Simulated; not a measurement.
# Single-point calculation, with input and output: Mn3As (part 1 of 2)

- system: Mn3As (Cmcm, 8 atoms in the cell)
- method: DFT LDA, scalar-relativistic, plane waves, PAW; levels and slopes on a dense k mesh at the converged density, spin-polarised

The structure derives from a Materials Project entry. Figures and captions count atoms from 1; the log counts them from 0 in places.

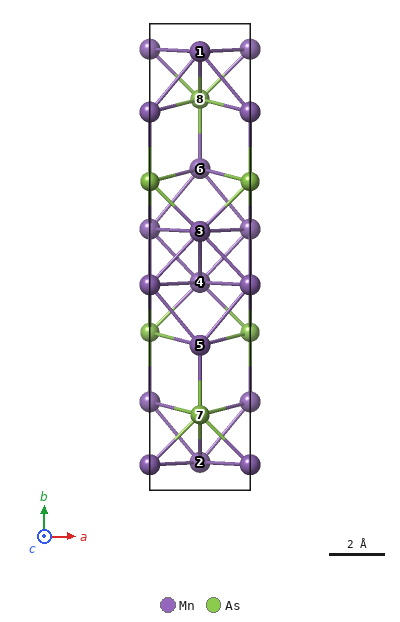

The structure (ball-and-stick view of the cell 2 times as large as that of the calculation, set on its symmetry axes, along the c axis; atoms are numbered from 1 in the order of the input).

Input
```yaml
crystal:
  lattice:
    - [1.829065, -8.51089009, 0.0]
    - [1.829065, 8.51089009, 0.0]
    - [0.0, 0.0, 3.87657417]
  atoms:
    - { symbol: Mn, position: [0.55982304, 0.44017696, 0.75], spin: -4.0 }
    - { symbol: Mn, position: [0.44017696, 0.55982304, 0.25], spin: -4.0 }
    - { symbol: Mn, position: [0.94538158, 0.05461842, 0.75], spin: 4.0 }
    - { symbol: Mn, position: [0.05461842, 0.94538158, 0.25], spin: 4.0 }
    - { symbol: Mn, position: [0.18935546, 0.81064454, 0.75], spin: 4.0 }
    - { symbol: Mn, position: [0.81064454, 0.18935546, 0.25], spin: 4.0 }
    - { symbol: As, position: [0.33841386, 0.66158614, 0.75] }
    - { symbol: As, position: [0.66158614, 0.33841386, 0.25] }
basis:
  ecutwfc: 420
kpoints:
  mp_grid: { grid: [12, 12, 10] }
hamiltonian:
  xc: lda
  pseudopotentials: { kind: paw }
scf:
  occupations: { method: gaussian, width: 0.05 }
output:
  forces: true
  eigenvalues: true
  eigenstates:
    nscf_kmesh: { grid: [18, 18, 16] }
    top_band: c6
    de_dk: true
    localisation: true
  stress: true
  populations: true
checkpoint:
  write: ck
  compress: false
  write_wavefunctions: false
  write_every: 100000
magnetization:
  spin_polarized: true
```

Run as:
```bash
dft run input.yaml --threads 2 --pin off --max-ram 5120MiB --backend cpu --events-out ev --progress --plain --runs-dir out
```

The program's output
```
basis.fft_grid_basis auto: the FFT boxes are laid along the combinations [[1, 1, 0], [0, 1, 0], [0, 0, 1]] of the cell's own vectors, 3.658, 8.705 and 3.877 Å long. The dense box has 25×60×27 points. Along the cell's own vectors, as sized, it would have 60×60×27, 2.40 times as many. Of the 8 symmetry operations that the crystal satisfies within crystal.symmetry.tolerance (time reversal apart; of a slab, those that keep its plane) the dense box along the cell's own vectors carries 8, and the one as laid loses 4 of those. basis.fft_grid_basis: typed keeps the cell's own vectors: state it where this run's energies or levels are differenced outside the engine with another run's, or held beside a run that keeps those vectors.
Engine: dft, aarch64-unknown-linux-gnu
Pseudopotentials: kind: paw
Pseudopotential: Mn, paw, valence charge 15, recommended cutoff 420 eV (normal), Mn.paw
Pseudopotential: As, paw, valence charge 15, recommended cutoff 420 eV (normal), As.paw
Functional definition: SPW92
  exchange = slater_x
  correlation = pw_c
Crystal: 8 atoms, lattice volume = 120.693 Å³
Basis set: ecut = 420 eV, 2359 PW (Γ), FFT grids on a1+a2, a2, a3
Bands: 87, of which v1, the nominal top of the filled ones, is band 60 counted from 1 (59 counted from 0)
Symmetry: 8 space group operations
Space group: Cmcm (ITA 63), of the structure as read, at distance tolerance 4.9e-5 Å
Magnetic group: BNS 63.457 (UNI 555), of the structure as read, at distance tolerance 4.9e-5 Å
k-points: 258 of 1440
Non-local potential: Mn, projectors of the file, l = 0: 3, l = 1: 2, l = 2: 3, l = 3: 1
Non-local potential: As, projectors of the file, l = 0: 2, l = 1: 2, l = 2: 3, l = 3: 1
PAW form: soft (Blöchl's): semilocal exchange-correlation on the pseudo side does not see the compensation charge
PAW frozen core: Mn, regenerated for the run's functional, and the local potential with it (the file was generated under x = pbe(κ = 0.804, μ = 0.2195149727645171), c = pbe(β = 0.06672455060314922))
PAW frozen core: As, regenerated for the run's functional, and the local potential with it (the file was generated under x = pbe(κ = 0.804, μ = 0.2195149727645171), c = pbe(β = 0.06672455060314922))
PAW one-centre angular grid: Mn, 590 points (default); XC on 64 Gauss nodes
PAW one-centre angular grid: As, 590 points (default); XC on 64 Gauss nodes
Initial density: superposition of atomic densities (chi_scale 0.1, normalization cell, long waves kept (reshape's long-wave potential 0.56 eV rms))
Starting moments: Σ|m| = 24 μB on 6 of 8 sites
Initial wavefunctions: pseudopotential atomic-orbital guess
Functional: x = slater, c = lda
SCF iter   1: F=—  HF=-32596.330147 eV  |F-HF|=—  |Δ(HF+E_count)|=         —  Δρ=1.21e-1 (↑1.19e-1 ↓1.21e-1)  dr2=6.57e1  dr2_m=1.45e1  M=7.245 μB ∫|m|=16.356 μB  β_m=0.30  ethr=3.10e-3  ⟨swp⟩=4.1  Hψ=140624  notcnv=0  defer=1641
Mixer restart at iter 1: flushing history
preconditioner: auto → Kerker (q_TF=auto, 2.726 Å⁻¹)  [metal: Δε(μ)=0.000 eV  Ē_g=7.608 eV  σ=0.050 eV  W_gap=0.00  n_scr=44 (ndim 8)  ℏωp=24.4 eV  f_vac=0.000  D(μ)=12.58/eV (n_scr^D=164)]
spin=Collinear: Kerker preconditioning applied to the charge; magnetization (m = ρ↑ − ρ↓) channel mixes plain (no charge-response kernel on spin).
SCF iter   2: F=—  HF=-32595.949808 eV  |F-HF|=—  |Δ(HF+E_count)|=   3.80e-1  Δρ=8.89e-2 (↑8.76e-2 ↓8.89e-2)  dr2=4.82e1  dr2_m=7.71e0  M=7.526 μB ∫|m|=16.233 μB  β_m=0.65  ethr=3.10e-3  ⟨swp⟩=2.0  Hψ=56533  notcnv=0  defer=9165
SCF iter   3: F=—  HF=-32592.399906 eV  |F-HF|=—  |Δ(HF+E_count)|=    3.55e0  Δρ=2.93e-2 (↑2.78e-2 ↓2.93e-2)  dr2=4.54e0  dr2_m=7.83e-1  M=6.463 μB ∫|m|=15.611 μB  β_m=0.64  ethr=3.10e-3  ⟨swp⟩=2.9  Hψ=65952  notcnv=0  defer=9152
SCF iter   4: F=—  HF=-32592.037814 eV  |F-HF|=—  |Δ(HF+E_count)|=   3.62e-1  Δρ=1.88e-2 (↑1.82e-2 ↓1.88e-2)  dr2=8.62e-1  dr2_m=1.87e-1  M=6.615 μB ∫|m|=15.822 μB  β_m=0.78  ethr=3.10e-3  ⟨swp⟩=2.1  Hψ=56701  notcnv=0  defer=9056
SCF iter   5: F=—  HF=-32592.816734 eV  |F-HF|=—  |Δ(HF+E_count)|=   7.79e-1  Δρ=3.31e-2 (↑2.24e-2 ↓3.31e-2)  dr2=2.73e-1  dr2_m=8.09e-1  M=5.668 μB ∫|m|=16.778 μB  β_m=0.73  ethr=7.18e-4  ⟨swp⟩=3.0  Hψ=82384  notcnv=0  defer=9056
SCF iter   6: F=—  HF=-32592.638305 eV  |F-HF|=—  |Δ(HF+E_count)|=   1.78e-1  Δρ=7.96e-3 (↑7.96e-3 ↓4.35e-3)  dr2=1.31e-1  dr2_m=2.75e-2  M=5.739 μB ∫|m|=16.915 μB  β_m=0.69  ethr=2.28e-4  ⟨swp⟩=2.8  Hψ=79960  notcnv=0  defer=8918
SCF iter   7: F=—  HF=-32592.609269 eV  |F-HF|=—  |Δ(HF+E_count)|=   2.90e-2  Δρ=6.06e-3 (↑1.47e-3 ↓6.06e-3)  dr2=6.09e-2  dr2_m=1.13e-2  M=5.601 μB ∫|m|=17.119 μB  β_m=0.77  ethr=1.09e-4  ⟨swp⟩=2.0  Hψ=68691  notcnv=0  defer=8918
SCF iter   8: F=—  HF=-32592.618405 eV  |F-HF|=—  |Δ(HF+E_count)|=   9.14e-3  Δρ=2.30e-3 (↑2.29e-3 ↓2.30e-3)  dr2=3.20e-2  dr2_m=5.04e-4  M=5.669 μB ∫|m|=17.103 μB  β_m=0.72  ethr=5.07e-5  ⟨swp⟩=2.0  Hψ=52304  notcnv=0  defer=8918
SCF iter   9: F=—  HF=-32592.619400 eV  |F-HF|=—  |Δ(HF+E_count)|=   9.95e-4  Δρ=9.19e-4 (↑3.76e-4 ↓9.19e-4)  dr2=1.34e-3  dr2_m=2.65e-4  M=5.702 μB ∫|m|=17.064 μB  β_m=0.83  ethr=2.67e-5  ⟨swp⟩=2.0  Hψ=53595  notcnv=0  defer=8918
SCF iter  10: F=—  HF=-32592.619818 eV  |F-HF|=—  |Δ(HF+E_count)|=   4.18e-4  Δρ=1.11e-3 (↑1.11e-3 ↓6.90e-4)  dr2=3.27e-4  dr2_m=8.55e-4  M=5.754 μB ∫|m|=17.085 μB  β_m=0.91  ethr=1.11e-6  ⟨swp⟩=2.0  Hψ=75556  notcnv=0  defer=8897
SCF iter  11: F=—  HF=-32592.619907 eV  |F-HF|=—  |Δ(HF+E_count)|=   8.92e-5  Δρ=1.01e-3 (↑5.53e-4 ↓1.01e-3)  dr2=5.90e-4  dr2_m=5.35e-4  M=5.772 μB ∫|m|=17.064 μB  β_m=0.82  ethr=2.72e-7  ⟨swp⟩=2.0  Hψ=76641  notcnv=0  defer=8881
SCF iter  12: F=—  HF=-32592.619640 eV  |F-HF|=—  |Δ(HF+E_count)|=   2.67e-4  Δρ=7.99e-4 (↑7.99e-4 ↓1.71e-4)  dr2=7.11e-4  dr2_m=2.29e-4  M=5.772 μB ∫|m|=17.099 μB  β_m=0.91  ethr=2.72e-7  ⟨swp⟩=2.0  Hψ=76797  notcnv=0  defer=8882
SCF iter  13: F=—  HF=-32592.619612 eV  |F-HF|=—  |Δ(HF+E_count)|=   2.78e-5  Δρ=4.21e-4 (↑2.66e-4 ↓4.21e-4)  dr2=1.57e-4  dr2_m=9.28e-5  M=5.789 μB ∫|m|=17.087 μB  β_m=0.86  ethr=2.72e-7  ⟨swp⟩=2.2  Hψ=63872  notcnv=0  defer=8849
SCF iter  14: F=—  HF=-32592.619603 eV  |F-HF|=—  |Δ(HF+E_count)|=   9.53e-6  Δρ=3.92e-4 (↑1.61e-4 ↓3.92e-4)  dr2=1.78e-4  dr2_m=6.67e-5  M=5.770 μB ∫|m|=17.092 μB  β_m=0.64  ethr=1.31e-7  ⟨swp⟩=2.0  Hψ=71486  notcnv=0  defer=8844
SCF iter  15: F=—  HF=-32592.619590 eV  |F-HF|=—  |Δ(HF+E_count)|=   1.28e-5  Δρ=2.06e-4 (↑8.62e-5 ↓2.06e-4)  dr2=3.32e-5  dr2_m=2.12e-5  M=5.772 μB ∫|m|=17.089 μB  β_m=0.72  ethr=1.31e-7  ⟨swp⟩=1.0  Hψ=45384  notcnv=0  defer=8843
SCF iter  16: F=—  HF=-32592.619584 eV  |F-HF|=—  |Δ(HF+E_count)|=   5.72e-6  Δρ=4.27e-5 (↑2.94e-5 ↓4.27e-5)  dr2=1.71e-6  dr2_m=1.19e-6  M=5.774 μB ∫|m|=17.088 μB  β_m=0.57  ethr=2.77e-8  ⟨swp⟩=1.9  Hψ=47581  notcnv=0  defer=8844
SCF iter  17: F=—  HF=-32592.619584 eV  |F-HF|=—  |Δ(HF+E_count)|=   3.06e-7  Δρ=1.19e-5 (↑1.19e-5 ↓1.13e-5)  dr2=1.35e-7  dr2_m=1.29e-7  M=5.774 μB ∫|m|=17.088 μB  β_m=0.79  ethr=1.43e-9  ⟨swp⟩=1.7  Hψ=49522  notcnv=0  defer=8844
SCF iter  18: F=—  HF=-32592.619584 eV  |F-HF|=—  |Δ(HF+E_count)|=   2.79e-8  Δρ=2.69e-6 (↑2.69e-6 ↓1.61e-6)  dr2=2.02e-8  dr2_m=1.77e-9  M=5.773 μB ∫|m|=17.088 μB  β_m=0.79  ethr=1.12e-10  ⟨swp⟩=2.3  Hψ=59582  notcnv=0  defer=8844
SCF iter  19: F=—  HF=-32592.619584 eV  |F-HF|=—  |Δ(HF+E_count)|=  8.40e-10  Δρ=1.87e-6 (↑5.58e-7 ↓1.87e-6)  dr2=4.42e-9  dr2_m=1.22e-9  M=5.773 μB ∫|m|=17.088 μB  β_m=0.90  ethr=1.68e-11  ⟨swp⟩=2.0  Hψ=50940  notcnv=0  defer=8844
SCF iter  20: F=—  HF=-32592.619584 eV  |F-HF|=—  |Δ(HF+E_count)|=  5.46e-10  Δρ=8.06e-7 (↑3.28e-7 ↓8.06e-7)  dr2=1.53e-9  dr2_m=1.31e-10  M=5.773 μB ∫|m|=17.088 μB  β_m=0.78  ethr=3.68e-12  ⟨swp⟩=2.0  Hψ=69566  notcnv=0  defer=8844
SCF iter  21: F=—  HF=-32592.619584 eV  |F-HF|=—  |Δ(HF+E_count)|=  1.09e-11  Δρ=5.55e-7 (↑1.30e-7 ↓5.55e-7)  dr2=4.84e-10  dr2_m=7.35e-11  M=5.773 μB ∫|m|=17.088 μB  β_m=0.79  ethr=1.27e-12  ⟨swp⟩=1.0  Hψ=44892  notcnv=0  defer=8844
SCF iter  22: F=—  HF=-32592.619584 eV  |F-HF|=—  |Δ(HF+E_count)|=  2.18e-11  Δρ=1.59e-7 (↑1.59e-7 ↓1.04e-7)  dr2=4.48e-11  dr2_m=1.14e-11  M=5.773 μB ∫|m|=17.088 μB  β_m=0.78  ethr=1.00e-12  ⟨swp⟩=1.1  Hψ=44995  notcnv=0  defer=8844
SCF iter  23: F=—  HF=-32592.619584 eV  |F-HF|=—  |Δ(HF+E_count)|=  7.28e-12  Δρ=7.47e-8 (↑4.50e-8 ↓7.47e-8)  dr2=2.40e-12  dr2_m=3.40e-12  M=5.773 μB ∫|m|=17.088 μB  β_m=0.75  ethr=1.00e-12  ⟨swp⟩=1.0  Hψ=44892  notcnv=0  defer=8844
SCF iter  24: F=—  HF=-32592.619584 eV  |F-HF|=—  |Δ(HF+E_count)|=  3.64e-12  Δρ=5.22e-8 (↑4.14e-8 ↓5.22e-8)  dr2=2.77e-12  dr2_m=2.09e-12  M=5.773 μB ∫|m|=17.088 μB  β_m=0.88  ethr=1.00e-12  ⟨swp⟩=1.0  Hψ=44892  notcnv=0  defer=8844
SCF iter  25: F=—  HF=-32592.619584 eV  |F-HF|=—  |Δ(HF+E_count)|=  1.09e-11  Δρ=4.44e-8 (↑3.92e-8 ↓4.44e-8)  dr2=1.28e-11  dr2_m=1.10e-13  M=5.773 μB ∫|m|=17.088 μB  β_m=0.89  ethr=1.00e-12  ⟨swp⟩=1.0  Hψ=44892  notcnv=0  defer=8844
SCF iter  26: F=-32592.619584 eV  HF=-32592.619584 eV  |F-HF|=7.28e-12  |Δ(HF+E_count)|=  3.64e-12  Δρ=1.87e-8 (↑1.63e-8 ↓1.87e-8)  dr2=2.19e-12  dr2_m=3.61e-14  M=5.773 μB ∫|m|=17.088 μB  ethr=1.00e-12  ⟨swp⟩=9.7  Hψ=247472  notcnv=0
SCF 1 converged in 26 iterations: F = -32592.619584 eV  dr2 = 2.19e-12
  greatest PAW one-centre occupation: 1.003 electrons in one spin orbital (limit 2), on the Mn atom at site 5 (counted from 0), in its partial waves of l = 1
Initial density: read from a saved state, or passed on in memory by an earlier SCF of this step, an earlier step, the calling program or the single point that the run made first
Starting moments: Σ|m| = 24 μB on 6 of 8 sites; this step starts from the density that it was given
Initial wavefunctions: those read from a saved state, or passed on in memory by an earlier step or the calling program
iter 1 solved again at ethr=1.00e-12 eV; its pass at ethr=8.33e-7 eV (dr2=2.19e-12 eV) is discarded
```

The run behind this (8 atoms in its input) took 31 min on 2 threads of Arm Neoverse N1, with a peak memory of 4.8 GiB. The host was shared, and the program was a development build.
